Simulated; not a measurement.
**Ionisation energy and size from N to Bi**

How do ionisation energy and radius run along this set of elements? Each needs two runs, the species and its ion; the difference of their energies is the Δ-SCF value.

Method: scalar-relativistic Kohn-Sham, r2SCAN, spin-polarised, spherical densities, finite nucleus; open shells are filled with parallel spins first. Code: a radial shooting solver on a logarithmic mesh, Libxc functionals.

1 further run of the same task is left out (set aside as unsound or not needed).

## 1. The system

| Quantity | Value |
| --- | --- |
| species | N, P, As, Sb, Bi |
| runs | 10, each species and its next ion |

## 2. N, [He] 2s2 2p3

The run's settings:

```text
Z 7
configuration [He] 2s2 2p3
relativity scalar-relativistic
functional r2scan,r2scan
spin polarised
nucleus finite rms 2.5582 fm
c 137.035999084
```

The run is started by

```console
$ python run_ks.py task.json out
```

All runs below come from this command, one after another.

## 3. N⁺, [He] 2s2 2p2

Input: that of step 2 with these lines changed.

```diff
@@ -1,3 +1,3 @@
 Z 7
-configuration [He] 2s2 2p3
+configuration [He] 2s2 2p2
 relativity scalar-relativistic
```

## 4. P, [Ne] 3s2 3p3

The run's settings:

```text
Z 15
configuration [Ne] 3s2 3p3
relativity scalar-relativistic
functional r2scan,r2scan
spin polarised
nucleus finite rms 3.1889 fm
c 137.035999084
```

## 5. P⁺, [Ne] 3s2 3p2

Input: that of step 4 with these lines changed.

```diff
@@ -1,3 +1,3 @@
 Z 15
-configuration [Ne] 3s2 3p3
+configuration [Ne] 3s2 3p2
 relativity scalar-relativistic
```

## 6. As, [Ar] 3d10 4s2 4p3

The run's settings:

```text
Z 33
configuration [Ar] 3d10 4s2 4p3
relativity scalar-relativistic
functional r2scan,r2scan
spin polarised
nucleus finite rms 4.0968 fm
c 137.035999084
```

## 7. As⁺, [Ar] 3d10 4s2 4p2

Input: that of step 6 with these lines changed.

```diff
@@ -1,3 +1,3 @@
 Z 33
-configuration [Ar] 3d10 4s2 4p3
+configuration [Ar] 3d10 4s2 4p2
 relativity scalar-relativistic
```

## 8. Sb, [Kr] 4d10 5s2 5p3

The run's settings:

```text
Z 51
configuration [Kr] 4d10 5s2 5p3
relativity scalar-relativistic
functional r2scan,r2scan
spin polarised
nucleus finite rms 4.6802 fm
c 137.035999084
```

## 9. Sb⁺, [Kr] 4d10 5s2 5p2

Input: that of step 8 with these lines changed.

```diff
@@ -1,3 +1,3 @@
 Z 51
-configuration [Kr] 4d10 5s2 5p3
+configuration [Kr] 4d10 5s2 5p2
 relativity scalar-relativistic
```

## 10. Bi, [Hg] 6p3

The run's settings:

```text
Z 83
configuration [Hg] 6p3
relativity scalar-relativistic
functional r2scan,r2scan
spin polarised
nucleus finite rms 5.5211 fm
c 137.035999084
```

## 11. Bi⁺, [Hg] 6p2

Input: that of step 10 with these lines changed.

```diff
@@ -1,3 +1,3 @@
 Z 83
-configuration [Hg] 6p3
+configuration [Hg] 6p2
 relativity scalar-relativistic
```

What does the calculation give? Wanted: for each run, species; configuration; Δ-SCF; NIST; −ε(HOMO); its level; widest level; its <r>.

As calculated:

```tsv
species	configuration	Δ-SCF (eV)	NIST (eV)	−ε(HOMO) (eV)	its level	widest level	its <r> (bohr)
N	[He] 2s2 2p3	15.470	14.534 (exp.)	8.890	2p	2p	1.41
P	[Ne] 3s2 3p3	10.903	10.487 (exp.)	6.684	3p	3p	2.31
As	[Ar] 3d10 4s2 4p3	10.282	9.789 (exp.)	6.310	4p	4p	2.49
Sb	[Kr] 4d10 5s2 5p3	9.315	8.608 (exp.)	5.827	5p	5p	2.85
Bi	[Hg] 6p3	8.881	7.286 (exp.)	5.539	6p	6p	2.98
```

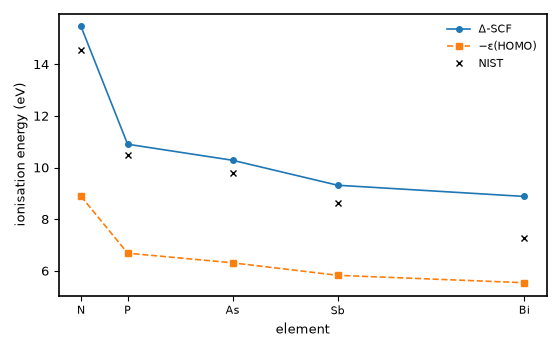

Computed and tabulated ionisation energies along the set.

In words: Reference values: NIST Atomic Spectra Database (exp. measured, semi-emp. semi-empirical, theory a theoretical value adopted there). By these runs, which need not match the measured order, N holds its electron most tightly (15.470 eV) and Bi least (8.881 eV); the widest outer orbital is the 6p of Bi. The Δ-SCF values miss the measured or semi-empirical entries by +9.1 % in the signed mean; the largest miss is +21.9 % (Bi). Open shells are spherical and high-spin; term and fine-structure splittings are not resolved. Spin-orbit splitting is averaged out at the scalar-relativistic level.

**Sources of the measured values.**

From NIST Atomic Spectra Database: ionisation energy of N 14.5341 eV; ionisation energy of P 10.4867 eV; ionisation energy of As 9.78855 eV; ionisation energy of Sb 8.60839 eV; ionisation energy of Bi 7.28552 eV.

Time and hardware: 10 timed runs behind this needed 0.14 to 0.33 s of wall time each (median 0.23 s), on one thread (processor not recorded).
